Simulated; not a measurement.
# AlBH4SSi: single points with varied inputs

Aim: run AlBH4SSi under a spread of inputs, and see what each costs and gives.

Method: the settings change from run to run; program: unnamed code, Gaussian basis.

## (1) The geometry

An earlier PBE0-D4 in a triple-zeta def2 set relaxation fixed the geometry.

8 atoms, charge 0, spin multiplicity 1.

Atoms are counted from 1 here; the program's logs count them from 0.

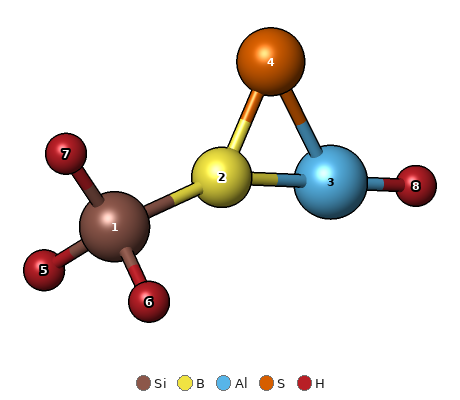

The structure; silicon brown, boron yellow, aluminium blue, sulfur orange, hydrogen red; atoms are numbered from 1 in the order of the file.

## (2) B97M-V/def2-SVPD

This run has the search for lower states set to off.

File in.yaml:

```yaml
crystal:
  periodic: [false, false, false]
  atoms:
    - {symbol: Si, position_ang: [-0.389053, 1.405749, -0.631284]}
    - {symbol: B, position_ang: [0.253267, -0.314206, 0.139538]}
    - {symbol: Al, position_ang: [0.107564, -2.166448, 0.911281]}
    - {symbol: S, position_ang: [1.898033, -0.926787, 0.511859]}
    - {symbol: H, position_ang: [-1.161207, 1.130977, -1.876265]}
    - {symbol: H, position_ang: [-1.313906, 2.064525, 0.334307]}
    - {symbol: H, position_ang: [0.703780, 2.363751, -0.960284]}
    - {symbol: H, position_ang: [-0.006176, -3.614660, 1.515151]}
basis:
  gaussian: {orbitals: def2-SVPD}
hamiltonian: {xc: {name: B97M-V}}
scf: {lower_state_search: off}
output: {forces: true}
```

The run is started by

```bash
$ dft run in.yaml --threads 2 --pin off --events-out ev --progress --plain --max-ram 4352MiB
```

Standard output:

```text
Functional definition: B97M-V
  name "B97M-V"
  cite "Mardirossian & Head-Gordon, J. Chem. Phys. 142, 074111 (2015) doi:10.1063/1.4907719"
  cite "Becke, J. Chem. Phys. 107, 8554 (1997) doi:10.1063/1.475007"
  cite "Vydrov & Van Voorhis, J. Chem. Phys. 133, 244103 (2010) doi:10.1063/1.3521275"
  # Of w^i u^j: cxij and so on, Table III.
  parameter cx00 = 1.000
  parameter cx01 = 1.308
  parameter cx02 = 1.901
  parameter cx10 = 0.416
  parameter cx11 = 3.070
  parameter css00 = 1.000
  parameter css02 = -1.855
  parameter css10 = -5.668
  parameter css32 = -20.497
  parameter css42 = -20.364
  parameter cos00 = 1.000
  parameter cos01 = 1.573
  parameter cos03 = -6.298
  parameter cos10 = 2.535
  parameter cos32 = -6.427
  parameter b = 6.0
  parameter c = 0.01
  gx(w, u) = cx00 + cx01*u + cx02*u^2 + (cx10 + cx11*u)*w
  gss(w, u) = css00 + css02*u^2 + css10*w + (css32*w^3 + css42*w^4)*u^2
  gos(w, u) = cos00 + cos01*u + cos03*u^3 + cos10*w + cos32*w^3*u^2
  exchange = spin_sum(e_x_unif_s*gx(b97_w, b97_u_x))
  correlation = spin_sum(e_c_pw_mod_same_spin*gss(b97_w, b97_u_same))
      + integral(e_c_pw_mod_opposite_spin*gos(b97_w_opposite, b97_u_opposite)) + vv10(b, c)
these checks for a lower state are left out or cut short: stability, starts, cluster_reference, orbital_swaps, neighbouring_geometries, increment
1142 factors; their error is unknown
mean field evaluation 1: about -26033.6734 eV, gradient 3.0e1 eV
mean field evaluation 2: about -26027.0617 eV, gradient 4.8e1 eV
mean field evaluation 4: about -26037.1264 eV, gradient 1.9e0 eV
mean field evaluation 8: about -26037.1008 eV, gradient 1.2e-1 eV
mean field evaluation 16: about -26037.1008 eV, gradient 1.6e-5 eV
mean field -26037.10080838 eV, -956.8458061270 hartree, gradient 4.2e-6 eV, S^2 0.000000; 0 other end points of the search recorded, 0 dependent functions left out
the calculation of the forces begins
reference -26037.10088818 eV, -956.8458090597 hartree; 26, 26 occupied and 101, 101 virtual orbitals, 1142 factors
Total energy: -26037.10088818 eV, -956.8458090597 hartree
Atom 0 at    -0.389053     1.405749    -0.631284 Å, force     0.087598    -0.153232     0.071293 eV/Å
Atom 1 at     0.253267    -0.314206     0.139538 Å, force    -0.126883     0.074895    -0.041156 eV/Å
Atom 2 at     0.107564    -2.166448     0.911281 Å, force    -0.162499    -0.194297     0.071412 eV/Å
Atom 3 at     1.898033    -0.926787     0.511859 Å, force     0.264015     0.037472     0.002527 eV/Å
Atom 4 at    -1.161207     1.130977    -1.876265 Å, force    -0.067939     0.009555    -0.091185 eV/Å
Atom 5 at    -1.313906     2.064525     0.334307 Å, force    -0.077752     0.068462     0.048132 eV/Å
Atom 6 at     0.703780     2.363751    -0.960284 Å, force     0.060625     0.094342    -0.035811 eV/Å
Atom 7 at    -0.006176    -3.614660     1.515151 Å, force     0.022836     0.062803    -0.025212 eV/Å
Dipole moment:    -0.150802    -0.374131     0.147376 e Å
Checks for a lower state left out: stability, starts, cluster_reference, orbital_swaps, neighbouring_geometries, increment
```

Wall time 7 s (2 threads of Arm Neoverse V1, shared host).

Largest force 0.267 eV/Å, dipole 2.06 D.

## (3) B2GP-PLYP/cc-pVDZ

This run has coordinates scaled by 0.92, high accuracy.

File in.yaml:

```yaml
crystal:
  periodic: [false, false, false]
  atoms:
    - {symbol: Si, position_ang: [-0.357928, 1.293289, -0.580781]}
    - {symbol: B, position_ang: [0.233006, -0.289069, 0.128375]}
    - {symbol: Al, position_ang: [0.098959, -1.993132, 0.838379]}
    - {symbol: S, position_ang: [1.746190, -0.852644, 0.470910]}
    - {symbol: H, position_ang: [-1.068311, 1.040499, -1.726164]}
    - {symbol: H, position_ang: [-1.208793, 1.899363, 0.307562]}
    - {symbol: H, position_ang: [0.647477, 2.174651, -0.883462]}
    - {symbol: H, position_ang: [-0.005682, -3.325487, 1.393939]}
basis:
  gaussian: {orbitals: cc-pVDZ}
hamiltonian: {xc: {name: B2GP-PLYP}}
accuracy: high
output: {forces: true}
```

Launched as before.

Standard output:

```text
Functional definition: B2GP-PLYP
  name "B2GP-PLYP"
  cite "Karton, Tarnopolsky, Lamère, Schatz & Martin, J. Phys. Chem. A 112, 12868 (2008) doi:10.1021/jp801805p"
  cite "Becke, Phys. Rev. A 38, 3098 (1988) doi:10.1103/PhysRevA.38.3098"
  cite "Lee, Yang & Parr, Phys. Rev. B 37, 785 (1988) doi:10.1103/PhysRevB.37.785"
  parameter a = 0.65
  parameter c = 0.36
  exchange = (1 - a)*b88_x + a*exact_x
  correlation = (1 - c)*lyp_c + c*(mp2_os + mp2_ss)
2045 factors; integrals over basis functions are off by at most 3.6e-9 eV
mean field evaluation 1: about -26028.0885 eV, gradient 2.0e1 eV
mean field evaluation 2: about -26028.1576 eV, gradient 2.0e1 eV
mean field evaluation 4: about -26029.7116 eV, gradient 2.2e0 eV
mean field evaluation 8: about -26029.7327 eV, gradient 3.4e-2 eV
mean field evaluation 16: about -26029.7327 eV, gradient 4.6e-6 eV
mean field -26029.73268328 eV, -956.5750325241 hartree, gradient 2.2e-8 eV, S^2 0.000000; 0 other end points of the search recorded, 0 dependent functions left out
16 core orbitals not correlated: weight in the atoms' cores, before any rotation towards them, 1.000 or more for the frozen orbitals, at most 0.000 for the correlated occupied ones
reference -26029.73270383 eV, -956.5750332794 hartree; 10, 10 occupied and 62, 62 virtual orbitals, 2045 factors
second order -11.94066981 eV of doubles, -0.00000000 eV of singles
the calculation of the forces begins
Total energy: -26034.03134497 eV, -956.7330054273 hartree
Atom 0 at    -0.357928     1.293289    -0.580781 Å, force    -0.049781     0.485367    -0.208070 eV/Å
Atom 1 at     0.233006    -0.289069     0.128375 Å, force    -2.891744     1.183132    -0.699637 eV/Å
Atom 2 at     0.098959    -1.993132     0.838379 Å, force    -2.726247    -2.604136     0.910802 eV/Å
Atom 3 at     1.746190    -0.852644     0.470910 Å, force     7.095968     0.214341     0.400405 eV/Å
Atom 4 at    -1.068311     1.040499    -1.726164 Å, force    -1.535556    -0.501797    -2.469303 eV/Å
Atom 5 at    -1.208793     1.899363     0.307562 Å, force    -1.836503     1.336643     1.883764 eV/Å
Atom 6 at     0.647477     2.174651    -0.883462 Å, force     2.146812     1.948971    -0.674816 eV/Å
Atom 7 at    -0.005682    -3.325487     1.393939 Å, force    -0.202949    -2.062522     0.856856 eV/Å
Dipole moment:    -0.045292    -0.347359     0.143372 e Å
```

It took 21 s on 2 threads of Arm Neoverse V1, shared host.

Largest force 7.110 eV/Å, dipole 1.82 D.

## (4) B97M-V/def2-mTZVP

This run has density fitting with cc-pVTZ-jkfit, finite nuclei, high accuracy.

File in.yaml:

```yaml
crystal:
  periodic: [false, false, false]
  atoms:
    - {symbol: Si, position_ang: [-0.389053, 1.405749, -0.631284]}
    - {symbol: B, position_ang: [0.253267, -0.314206, 0.139538]}
    - {symbol: Al, position_ang: [0.107564, -2.166448, 0.911281]}
    - {symbol: S, position_ang: [1.898033, -0.926787, 0.511859]}
    - {symbol: H, position_ang: [-1.161207, 1.130977, -1.876265]}
    - {symbol: H, position_ang: [-1.313906, 2.064525, 0.334307]}
    - {symbol: H, position_ang: [0.703780, 2.363751, -0.960284]}
    - {symbol: H, position_ang: [-0.006176, -3.614660, 1.515151]}
basis:
  gaussian: {orbitals: def2-mTZVP, fitting: {mean_field: cc-pVTZ-jkfit}, nuclear_model: gaussian}
hamiltonian: {xc: {name: B97M-V}}
accuracy: high
```

Same command.

Standard output:

```text
Functional definition: B97M-V
  name "B97M-V"
  cite "Mardirossian & Head-Gordon, J. Chem. Phys. 142, 074111 (2015) doi:10.1063/1.4907719"
  cite "Becke, J. Chem. Phys. 107, 8554 (1997) doi:10.1063/1.475007"
  cite "Vydrov & Van Voorhis, J. Chem. Phys. 133, 244103 (2010) doi:10.1063/1.3521275"
  # Of w^i u^j: cxij and so on, Table III.
  parameter cx00 = 1.000
  parameter cx01 = 1.308
  parameter cx02 = 1.901
  parameter cx10 = 0.416
  parameter cx11 = 3.070
  parameter css00 = 1.000
  parameter css02 = -1.855
  parameter css10 = -5.668
  parameter css32 = -20.497
  parameter css42 = -20.364
  parameter cos00 = 1.000
  parameter cos01 = 1.573
  parameter cos03 = -6.298
  parameter cos10 = 2.535
  parameter cos32 = -6.427
  parameter b = 6.0
  parameter c = 0.01
  gx(w, u) = cx00 + cx01*u + cx02*u^2 + (cx10 + cx11*u)*w
  gss(w, u) = css00 + css02*u^2 + css10*w + (css32*w^3 + css42*w^4)*u^2
  gos(w, u) = cos00 + cos01*u + cos03*u^3 + cos10*w + cos32*w^3*u^2
  exchange = spin_sum(e_x_unif_s*gx(b97_w, b97_u_x))
  correlation = spin_sum(e_c_pw_mod_same_spin*gss(b97_w, b97_u_same))
      + integral(e_c_pw_mod_opposite_spin*gos(b97_w_opposite, b97_u_opposite)) + vv10(b, c)
562 factors; integrals over basis functions are off by at most 2.9e-1 eV
mean field evaluation 1: about -26041.3883 eV, gradient 3.4e1 eV
mean field evaluation 2: about -26033.4811 eV, gradient 5.4e1 eV
mean field evaluation 4: about -26045.7847 eV, gradient 2.1e0 eV
mean field evaluation 8: about -26045.8029 eV, gradient 5.8e-2 eV
mean field evaluation 16: about -26045.8029 eV, gradient 1.7e-6 eV
mean field -26045.80292687 eV, -957.1656030832 hartree, gradient 2.0e-8 eV, S^2 0.000000; 0 other end points of the search recorded, 0 dependent functions left out
reference -26045.80293348 eV, -957.1656033260 hartree; 26, 26 occupied and 71, 71 virtual orbitals, 562 factors
Total energy: -26045.80293348 eV, -957.1656033260 hartree
```

It took 39 s on 2 threads of Arm Neoverse V1, shared host; peak memory 0.48 GiB.

## (5) r2SCANh/def2-SVP

This run has D3(BJ) with three-body dispersion, the search for lower states set to full.

in.yaml: that of step 4 with these lines changed.

```diff
@@ -12,4 +12,5 @@
 basis:
-  gaussian: {orbitals: def2-mTZVP, fitting: {mean_field: cc-pVTZ-jkfit}, nuclear_model: gaussian}
-hamiltonian: {xc: {name: B97M-V}}
-accuracy: high
+  gaussian: {orbitals: def2-SVP}
+hamiltonian: {xc: {name: r2SCANh}, dispersion: d3bjatm}
+scf: {lower_state_search: full}
+output: {forces: true}
```

Launched as before.

Standard output:

```text
Functional definition: r2SCANh
  name "r2SCANh"
  cite "Bursch, Neugebauer, Ehlert & Grimme, J. Chem. Phys. 156, 134105 (2022) doi:10.1063/5.0086040"
  cite "Furness, Kaplan, Ning, Perdew & Sun, J. Phys. Chem. Lett. 11, 8208 (2020) doi:10.1021/acs.jpclett.0c02405"
  cite "Furness, Kaplan, Ning, Perdew & Sun, J. Phys. Chem. Lett. 11, 9248 (2020) doi:10.1021/acs.jpclett.0c03077"
  parent r2scan
  parameter a = 0.1
  parameter k0 = 0.174
  parameter k1 = 0.065
  parameter a1 = 4.9479
  exchange = (1 - a)*r2scan_x(k0 = k0, k1 = k1, a1 = a1) + a*exact_x
  correlation = r2scan_c
831 factors; integrals over basis functions are off by at most 1.1e-3 eV
mean field evaluation 1: about -26037.3946 eV, gradient 2.6e1 eV
mean field evaluation 2: about -26037.4157 eV, gradient 2.6e1 eV
mean field evaluation 4: about -26039.9044 eV, gradient 5.2e0 eV
mean field evaluation 8: about -26040.0038 eV, gradient 7.6e-2 eV
mean field evaluation 16: about -26040.0038 eV, gradient 3.8e-5 eV
mean field -26040.00382162 eV, -956.9524898962 hartree, gradient 3.8e-5 eV, S^2 0.000000; 0 other end points of the search recorded, 0 dependent functions left out
the calculation of the forces begins
reference -26040.00383257 eV, -956.9524902984 hartree; 26, 26 occupied and 62, 62 virtual orbitals, 831 factors
Total energy: -26040.06422990 eV, -956.9547098593 hartree
Atom 0 at    -0.389053     1.405749    -0.631284 Å, force     0.040337    -0.016521     0.010334 eV/Å
Atom 1 at     0.253267    -0.314206     0.139538 Å, force    -0.155250     0.023501    -0.021438 eV/Å
Atom 2 at     0.107564    -2.166448     0.911281 Å, force    -0.180395    -0.154235     0.053260 eV/Å
Atom 3 at     1.898033    -0.926787     0.511859 Å, force     0.333030     0.036417     0.007748 eV/Å
Atom 4 at    -1.161207     1.130977    -1.876265 Å, force    -0.055377    -0.006682    -0.079929 eV/Å
Atom 5 at    -1.313906     2.064525     0.334307 Å, force    -0.064774     0.049698     0.053403 eV/Å
Atom 6 at     0.703780     2.363751    -0.960284 Å, force     0.061122     0.072975    -0.026760 eV/Å
Atom 7 at    -0.006176    -3.614660     1.515151 Å, force     0.021306    -0.005152     0.003383 eV/Å
Dipole moment:    -0.156214    -0.374054     0.146960 e Å
```

Wall time 3.8 s (2 threads of Arm Neoverse V1, shared host).

Largest force 0.335 eV/Å, dipole 2.07 D.

(Continued in part 2 of 2.)
